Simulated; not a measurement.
# Run report: EuZn₁₅S₁₆ (charge +1), single-point calculation (part 1 of 2)

- system: EuZn₁₅S₁₆ (defect cell, 32 atoms in the cell, total charge +1)
- method: DFT PBE+U, scalar-relativistic, plane waves, PAW, Ueff = 6 eV on Eu f, spin-polarised

The structure derives from a Materials Project entry. It belongs to a series of runs on one base structure; here: search for the state of the open shells. Figures and captions count atoms from 1; the log counts them from 0 in places.

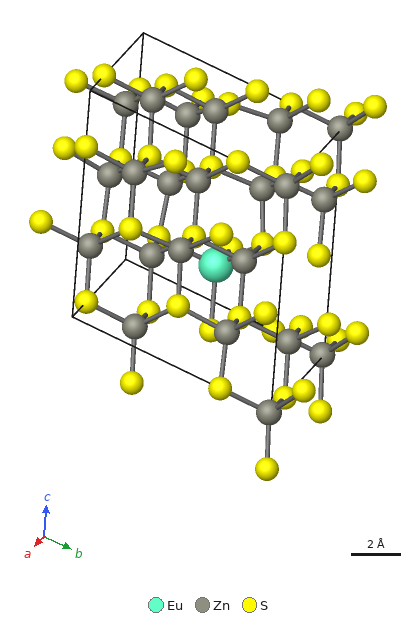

The structure (ball-and-stick view of the cell of the calculation, seen slightly off an axis; bonded neighbours outside the cell are drawn too).

### The input
```yaml
crystal:
  lattice:
    - [5.4423574058, 5.4423574058, -5.4423574058]
    - [-5.4423574058, -5.4423574058, -5.4423574058]
    - [-5.4423574058, 5.4423574058, 5.4423574058]
  atoms:
    - { symbol: Eu, position: [0.25, 0.5, 0.25], spin: 6.0 }
    - { symbol: Zn, position: [0.5047963988, 0.2447165163, 0.25] }
    - { symbol: Zn, position: [0.75, 0.0, 0.25] }
    - { symbol: Zn, position: [0.75, 0.5, 0.75] }
    - { symbol: Zn, position: [-0.0052834837, 0.5, 0.5047963988] }
    - { symbol: Zn, position: [0.25, 0.2447165163, 0.5047963988] }
    - { symbol: Zn, position: [0.5052834837, 0.0100798825, 0.5052834837] }
    - { symbol: Zn, position: [0.7600798825, 0.7552834837, 0.5052834837] }
    - { symbol: Zn, position: [0.9947165163, 0.7547963988, 0.25] }
    - { symbol: Zn, position: [0.5047963988, 0.5, -0.0052834837] }
    - { symbol: Zn, position: [0.7399201175, 0.2452036012, -0.0047963988] }
    - { symbol: Zn, position: [-0.0047963988, 0.2452036012, 0.7399201175] }
    - { symbol: Zn, position: [0.25, 1.0, 0.75] }
    - { symbol: Zn, position: [0.5052834837, 0.7552834837, 0.7600798825] }
    - { symbol: Zn, position: [-0.0047963988, -0.0100798825, -0.0047963988] }
    - { symbol: Zn, position: [0.25, 0.7547963988, -0.0052834837] }
    - { symbol: S, position: [0.25, 0.5, -0.0387614703] }
    - { symbol: S, position: [0.4943804364, 0.248561374, -0.001438626] }
    - { symbol: S, position: [0.7541809376, 0.0041809376, 0.0056195636] }
    - { symbol: S, position: [0.7458190624, 0.5, 0.501438626] }
    - { symbol: S, position: [-0.0387614703, 0.5, 0.25] }
    - { symbol: S, position: [0.25, 0.2112385297, 0.25] }
    - { symbol: S, position: [0.501438626, -0.0041809376, 0.25] }
    - { symbol: S, position: [0.7458190624, 0.751438626, 0.25] }
    - { symbol: S, position: [-0.001438626, 0.7443804364, -0.001438626] }
    - { symbol: S, position: [0.501438626, 0.5, 0.7458190624] }
    - { symbol: S, position: [0.7541809376, 0.2556195636, 0.7541809376] }
    - { symbol: S, position: [-0.001438626, 0.248561374, 0.4943804364] }
    - { symbol: S, position: [0.25, -0.0041809376, 0.501438626] }
    - { symbol: S, position: [0.5387614703, 0.7887614703, 0.5387614703] }
    - { symbol: S, position: [0.0056195636, 0.0041809376, 0.7541809376] }
    - { symbol: S, position: [0.25, 0.751438626, 0.7458190624] }
  host:
    lattice:
      - [0.0, 2.7211787029, 2.7211787029]
      - [2.7211787029, 0.0, 2.7211787029]
      - [2.7211787029, 2.7211787029, 0.0]
    atoms:
      - { symbol: Zn, position: [0.0, 0.0, 0.0] }
      - { symbol: S, position: [0.25, 0.25, 0.25] }
total_charge: 1
basis:
  ecutwfc: 420
  xc_grid: 2
kpoints:
  mp_grid: { grid: [1, 1, 1], shift: [0.0, 0.0, 0.0] }
hamiltonian:
  xc: pbe
  hubbard: { sites: [{ species: Eu, l: f, u_eff: 6.0 }] }
scf:
  occupations: { method: gaussian, width: 0.02 }
output:
  forces: true
  stress: false
  eigenvalues: true
  populations: true
  hubbard: { sites: [{ species: Eu, l: f }] }
magnetization:
  spin_polarized: true
```

Run on 8 threads of Arm Neoverse V1, 24 GiB of memory available, shared host.

Launched with:
```bash
dft run input.yaml --threads 8 --pin off --max-ram 16384MiB --backend cpu --events-out ev --progress --plain --runs-dir out
```

### Output
```
Eu: projections on atomic orbitals take those of the free atom [Kr 4d10] 4f7 5s2 5p6 5d0 6s2, of charge +0.00 (hamiltonian.pseudopotentials.projection_atoms); the dataset's partial waves leave at most 1.0e-3 of an orbital's norm unspanned inside its sphere
Zn: projections on atomic orbitals take those of the free atom [Ar] 3d10 4s2, of charge +0.00 (hamiltonian.pseudopotentials.projection_atoms); the dataset's partial waves leave at most 6.8e-7 of an orbital's norm unspanned inside its sphere
S: projections on atomic orbitals take those of the free atom [Ne] 3s2 3p4, of charge +0.00 (hamiltonian.pseudopotentials.projection_atoms); the dataset's partial waves leave at most 1.6e-7 of an orbital's norm unspanned inside its sphere
Engine: dft, aarch64-unknown-linux-gnu
Pseudopotentials: kind: paw
Pseudopotential: Eu, paw, valence charge 17, recommended cutoff 420 eV (normal), Eu.paw
Pseudopotential: Zn, paw, valence charge 12, recommended cutoff 420 eV (normal), Zn.paw
Pseudopotential: S, paw, valence charge 6, recommended cutoff 420 eV (normal), S.paw
Functional definition: PBE
  parameter kappa = 0.804
  parameter beta = 0.06672455060314922
  exchange = pbe_x(kappa = kappa, mu = beta*pi^2/3)
  correlation = pbe_c(beta = beta)
Crystal: 32 atoms, lattice volume = 644.794 Å³
Basis set: ecut = 420 eV, 12623 PW (Γ), exchange–correlation on 128×128×128 points (8 copies of the dense FFT grid, shifted against one another)
Bands: 181, of which v1, the nominal top of the filled ones, is band 146 counted from 1 (145 counted from 0)
Symmetry: 24 space group operations
Space group: I-43m (ITA 217), of the structure as read, at distance tolerance 8.6e-5 Å
Magnetic group: BNS 217.78 (UNI 1580), of the structure as read, at distance tolerance 8.6e-5 Å
k-points: 1
Non-local potential: Eu, projectors of the file, l = 0: 3, l = 1: 2, l = 2: 2, l = 3: 3
Non-local potential: Zn, projectors of the file, l = 0: 2, l = 1: 2, l = 2: 3, l = 3: 1
Non-local potential: S, projectors of the file, l = 0: 2, l = 1: 2, l = 2: 2
PAW form: soft (Blöchl's): semilocal exchange-correlation on the pseudo side does not see the compensation charge
PAW one-centre angular grid: Eu, 590 points (default); XC on 64 Gauss nodes
PAW one-centre angular grid: Zn, 590 points (default); XC on 64 Gauss nodes
PAW one-centre angular grid: S, 110 points (default); XC on 64 Gauss nodes
Initial density: superposition of atomic densities (chi_scale 0.1, normalization cell, long waves kept (reshape's long-wave potential 0.14 eV rms))
Starting moments: Σ|m| = 6 μB on 1 of 32 sites
Initial wavefunctions: pseudopotential atomic-orbital guess
Functional: x = pbe(κ = 0.804, μ = 0.2195149727645171), c = pbe(β = 0.06672455060314922)
SCF iter   1: F=—  HF=-73017.651783 eV  |F-HF|=—  |Δ(HF+E_count)|=         —  Δρ=9.24e-2 (↑9.24e-2 ↓7.15e-2)  dr2=1.34e1  dr2_m=3.59e1  M=7.921 μB ∫|m|=8.048 μB  β_m=1.00  ethr=3.10e-3  ⟨swp⟩=6.0  Hψ=1528  notcnv=0  defer=19
preconditioner: auto → Resta (q_TF=auto, 2.391 Å⁻¹)  ε∞=5.9  [insulator: Δε(μ)=2.427 eV  Ē_g=11.283 eV  σ=0.020 eV  W_gap=0.68  n_scr=140 (ndim 8)  ℏωp=24.9 eV  f_vac=0.000  D(μ)=83.05/eV (n_scr^D=1204)  ε∞_Penn≈5.9]
spin=Collinear: Resta preconditioning applied to the charge; magnetization (m = ρ↑ − ρ↓) channel mixes plain (no charge-response kernel on spin).
SCF iter   2: F=—  HF=-73007.698060 eV  |F-HF|=—  |Δ(HF+E_count)|=    9.95e0  Δρ=2.05e-2 (↑2.05e-2 ↓1.54e-2)  dr2=4.81e0  dr2_m=6.12e-1  M=7.990 μB ∫|m|=8.093 μB  β_m=1.00  ethr=3.10e-3  ⟨swp⟩=3.0  Hψ=729  notcnv=0  defer=57
SCF iter   3: F=—  HF=-73009.905111 eV  |F-HF|=—  |Δ(HF+E_count)|=    2.21e0  Δρ=2.28e-2 (↑2.28e-2 ↓6.82e-3)  dr2=4.65e0  dr2_m=7.85e-1  M=6.000 μB ∫|m|=6.847 μB  β_m=0.30  ethr=1.65e-3  ⟨swp⟩=3.5  Hψ=615  notcnv=0  defer=57
SCF iter   4: F=—  HF=-73013.115062 eV  |F-HF|=—  |Δ(HF+E_count)|=    3.21e0  Δρ=1.00e-2 (↑1.00e-2 ↓4.82e-3)  dr2=1.26e0  dr2_m=1.14e-1  M=7.902 μB ∫|m|=7.981 μB  β_m=1.00  ethr=1.59e-3  ⟨swp⟩=2.0  Hψ=596  notcnv=0  defer=57
SCF iter   5: F=—  HF=-73015.207952 eV  |F-HF|=—  |Δ(HF+E_count)|=    2.09e0  Δρ=7.62e-3 (↑7.62e-3 ↓3.16e-3)  dr2=6.92e-1  dr2_m=5.07e-2  M=7.998 μB ∫|m|=8.078 μB  β_m=1.00  ethr=4.32e-4  ⟨swp⟩=2.0  Hψ=663  notcnv=0  defer=57
SCF iter   6: F=—  HF=-73016.084987 eV  |F-HF|=—  |Δ(HF+E_count)|=   8.77e-1  Δρ=6.11e-3 (↑6.11e-3 ↓1.88e-3)  dr2=4.14e-1  dr2_m=3.81e-2  M=7.999 μB ∫|m|=8.086 μB  β_m=1.00  ethr=2.37e-4  ⟨swp⟩=2.0  Hψ=610  notcnv=0  defer=57
SCF iter   7: F=—  HF=-73016.471637 eV  |F-HF|=—  |Δ(HF+E_count)|=   3.87e-1  Δρ=4.75e-3 (↑4.75e-3 ↓1.00e-3)  dr2=2.47e-1  dr2_m=2.53e-2  M=7.996 μB ∫|m|=8.085 μB  β_m=1.00  ethr=1.42e-4  ⟨swp⟩=2.0  Hψ=663  notcnv=0  defer=57
SCF iter   8: F=—  HF=-73016.584583 eV  |F-HF|=—  |Δ(HF+E_count)|=   1.13e-1  Δρ=2.63e-3 (↑2.63e-3 ↓4.83e-4)  dr2=7.88e-2  dr2_m=8.29e-3  M=7.910 μB ∫|m|=8.002 μB  β_m=0.30  ethr=8.46e-5  ⟨swp⟩=2.5  Hψ=616  notcnv=0  defer=57
Mixer restart at iter 8: flushing history
spin-set hold released at iteration 8 (site moments contracting): the magnetisation degrees of freedom join the quasi-Newton model from the next iteration; the mixer history was flushed
SCF iter   9: F=—  HF=-73016.638581 eV  |F-HF|=—  |Δ(HF+E_count)|=   5.40e-2  Δρ=5.09e-3 (↑5.09e-3 ↓2.34e-3)  dr2=1.57e-1  dr2_m=6.24e-2  M=6.529 μB ∫|m|=7.241 μB  β_m=0.27  ethr=2.70e-5  ⟨swp⟩=2.0  Hψ=663  notcnv=0  defer=57
SCF iter  10: F=—  HF=-73016.658813 eV  |F-HF|=—  |Δ(HF+E_count)|=   2.02e-2  Δρ=2.40e-3 (↑2.40e-3 ↓4.01e-4)  dr2=6.25e-2  dr2_m=6.68e-3  M=7.668 μB ∫|m|=7.766 μB  β_m=0.22  ethr=2.70e-5  ⟨swp⟩=2.0  Hψ=610  notcnv=0  defer=57
SCF iter  11: F=—  HF=-73016.684099 eV  |F-HF|=—  |Δ(HF+E_count)|=   2.53e-2  Δρ=1.09e-3 (↑1.09e-3 ↓1.04e-3)  dr2=4.26e-3  dr2_m=5.95e-3  M=6.876 μB ∫|m|=7.200 μB  β_m=0.52  ethr=2.14e-5  ⟨swp⟩=3.0  Hψ=574  notcnv=0  defer=56
SCF iter  12: F=—  HF=-73016.717308 eV  |F-HF|=—  |Δ(HF+E_count)|=   3.32e-2  Δρ=2.94e-3 (↑2.94e-3 ↓1.03e-3)  dr2=6.51e-2  dr2_m=1.70e-2  M=6.000 μB ∫|m|=7.807 μB  β_m=0.58  ethr=1.46e-6  ⟨swp⟩=2.0  Hψ=612  notcnv=0  defer=56
SCF iter  13: F=—  HF=-73016.717500 eV  |F-HF|=—  |Δ(HF+E_count)|=   1.92e-4  Δρ=1.11e-3 (↑1.11e-3 ↓5.91e-4)  dr2=8.21e-3  dr2_m=3.24e-3  M=6.000 μB ∫|m|=7.901 μB  β_m=0.43  ethr=1.46e-6  ⟨swp⟩=2.0  Hψ=597  notcnv=0  defer=56
SCF iter  14: F=—  HF=-73016.718561 eV  |F-HF|=—  |Δ(HF+E_count)|=   1.06e-3  Δρ=1.00e-4 (↑1.00e-4 ↓9.95e-5)  dr2=3.14e-5  dr2_m=5.51e-5  M=6.000 μB ∫|m|=7.972 μB  β_m=0.72  ethr=1.46e-6  ⟨swp⟩=2.0  Hψ=648  notcnv=0  defer=56
SCF iter  15: F=—  HF=-73016.719106 eV  |F-HF|=—  |Δ(HF+E_count)|=   5.45e-4  Δρ=1.07e-4 (↑1.07e-4 ↓2.67e-5)  dr2=7.75e-5  dr2_m=1.85e-5  M=6.000 μB ∫|m|=7.989 μB  β_m=0.72  ethr=1.08e-8  ⟨swp⟩=2.5  Hψ=639  notcnv=0  defer=56
SCF iter  16: F=—  HF=-73016.719096 eV  |F-HF|=—  |Δ(HF+E_count)|=   9.59e-6  Δρ=5.45e-5 (↑5.45e-5 ↓3.16e-5)  dr2=1.80e-5  dr2_m=7.87e-6  M=6.000 μB ∫|m|=7.987 μB  β_m=0.64  ethr=1.08e-8  ⟨swp⟩=2.0  Hψ=610  notcnv=0  defer=56
SCF iter  17: F=—  HF=-73016.719099 eV  |F-HF|=—  |Δ(HF+E_count)|=   2.40e-6  Δρ=3.69e-5 (↑3.69e-5 ↓6.69e-6)  dr2=1.16e-5  dr2_m=2.12e-6  M=6.000 μB ∫|m|=7.989 μB  β_m=0.70  ethr=6.16e-9  ⟨swp⟩=2.5  Hψ=553  notcnv=0  defer=56
SCF iter  18: F=—  HF=-73016.719098 eV  |F-HF|=—  |Δ(HF+E_count)|=   5.32e-7  Δρ=1.55e-5 (↑1.55e-5 ↓3.40e-6)  dr2=2.22e-6  dr2_m=3.84e-7  M=6.000 μB ∫|m|=7.989 μB  β_m=0.67  ethr=3.97e-9  ⟨swp⟩=2.0  Hψ=455  notcnv=0  defer=56
SCF iter  19: F=-73016.719098 eV  HF=-73016.719098 eV  |F-HF|=5.11e-9  |Δ(HF+E_count)|=   1.25e-7  Δρ=9.06e-7 (↑9.06e-7 ↓8.25e-7)  dr2=7.99e-9  dr2_m=2.29e-9  M=6.000 μB ∫|m|=7.988 μB  ethr=3.42e-11  ⟨swp⟩=17.5  Hψ=2605  notcnv=0
SCF 1 converged in 19 iterations: F = -73016.719098 eV  dr2 = 7.99e-9
  greatest PAW one-centre occupation: 1.000 electrons in one spin orbital (limit 2), on the Eu atom at site 0 (counted from 0), in its partial waves of l = 0
Symmetry: 6 space group operations
Initial density: read from a saved state, or passed on in memory by an earlier SCF of this step, an earlier step, the calling program or the single point that the run made first
Starting moments: Σ|m| = 6 μB on 1 of 32 sites; this step starts from the density that it was given
iter 1 solved again at ethr=5.55e-12 eV; its pass at ethr=3.42e-7 eV (dr2=1.62e-8 eV) is discarded
SCF iter   1: F=—  HF=-73016.719098 eV  |F-HF|=—  |Δ(HF+E_count)|=         —  Δρ=9.06e-7 (↑9.06e-7 ↓8.25e-7)  dr2=7.98e-9  dr2_m=2.29e-9  M=6.000 μB ∫|m|=7.988 μB  ethr=5.55e-12  ⟨swp⟩=2.0  Hψ=5085  notcnv=0
preconditioner: auto → Resta (q_TF=auto, 2.391 Å⁻¹)  ε∞=6.3  [insulator: Δε(μ)=2.119 eV  Ē_g=10.833 eV  σ=0.020 eV  W_gap=0.67  n_scr=140 (ndim 8)  ℏωp=24.9 eV  f_vac=0.037  D(μ)=77.13/eV (n_scr^D=1060)  ε∞_Penn≈6.3]
spin=Collinear: Resta preconditioning applied to the charge; magnetization (m = ρ↑ − ρ↓) channel mixes plain (no charge-response kernel on spin).
SCF iter   2: F=—  HF=-73016.720205 eV  |F-HF|=—  |Δ(HF+E_count)|=   1.11e-3  Δρ=4.65e-4 (↑4.65e-4 ↓1.52e-4)  dr2=5.46e-3  dr2_m=3.29e-4  M=6.000 μB ∫|m|=7.953 μB  ethr=3.42e-7  ⟨swp⟩=2.0  Hψ=1398  notcnv=0
SCF iter   3: F=—  HF=-73016.719525 eV  |F-HF|=—  |Δ(HF+E_count)|=   6.79e-4  Δρ=9.85e-5 (↑9.85e-5 ↓2.62e-5)  dr2=1.15e-4  dr2_m=1.54e-5  M=6.000 μB ∫|m|=7.985 μB  ethr=3.42e-7  ⟨swp⟩=1.0  Hψ=809  notcnv=0
SCF iter   4: F=—  HF=-73016.719539 eV  |F-HF|=—  |Δ(HF+E_count)|=   1.36e-5  Δρ=3.16e-5 (↑3.16e-5 ↓5.98e-6)  dr2=1.09e-5  dr2_m=1.27e-6  M=6.000 μB ∫|m|=7.979 μB  ethr=5.35e-8  ⟨swp⟩=1.0  Hψ=733  notcnv=0
SCF iter   5: F=—  HF=-73016.719538 eV  |F-HF|=—  |Δ(HF+E_count)|=   1.35e-6  Δρ=3.23e-6 (↑3.23e-6 ↓1.66e-6)  dr2=1.41e-7  dr2_m=1.03e-8  M=6.000 μB ∫|m|=7.980 μB  ethr=5.75e-9  ⟨swp⟩=1.0  Hψ=732  notcnv=0
SCF iter   6: F=-73016.719538 eV  HF=-73016.719538 eV  |F-HF|=7.16e-9  |Δ(HF+E_count)|=   3.53e-8  Δρ=8.22e-7 (↑8.22e-7 ↓3.88e-7)  dr2=5.99e-9  dr2_m=8.30e-10  M=6.000 μB ∫|m|=7.980 μB  ethr=3.42e-11  ⟨swp⟩=1.0  Hψ=1025  notcnv=0
SCF iter   7: F=-73016.719538 eV  HF=-73016.719538 eV  |F-HF|=7.07e-9  |Δ(HF+E_count)|=    0.00e0  Δρ=8.20e-7 (↑8.20e-7 ↓3.84e-7)  dr2=5.95e-9  dr2_m=8.26e-10  M=6.000 μB ∫|m|=7.980 μB  ethr=2.05e-12  ⟨swp⟩=1.5  Hψ=1195  notcnv=0
SCF 2 converged in 7 iterations: F = -73016.719538 eV  dr2 = 5.95e-9
an SCF along what the orbitals of the run's state read of its open shells (or to have them read: on a GPU, or by another smearing), with 18 of the crystal's symmetry operations given up, reached no lower state that the run goes on to. This is no proof of a minimum
Symmetry: 8 space group operations
iter 1 solved again at ethr=5.48e-12 eV; its pass at ethr=3.42e-7 eV (dr2=1.60e-8 eV) is discarded
```

Timing: the PBE+U single point behind this (32 atoms in its input) took 40 s (wall time) on 8 threads of Arm Neoverse V1. The machine was shared with other jobs. The program was a development build.
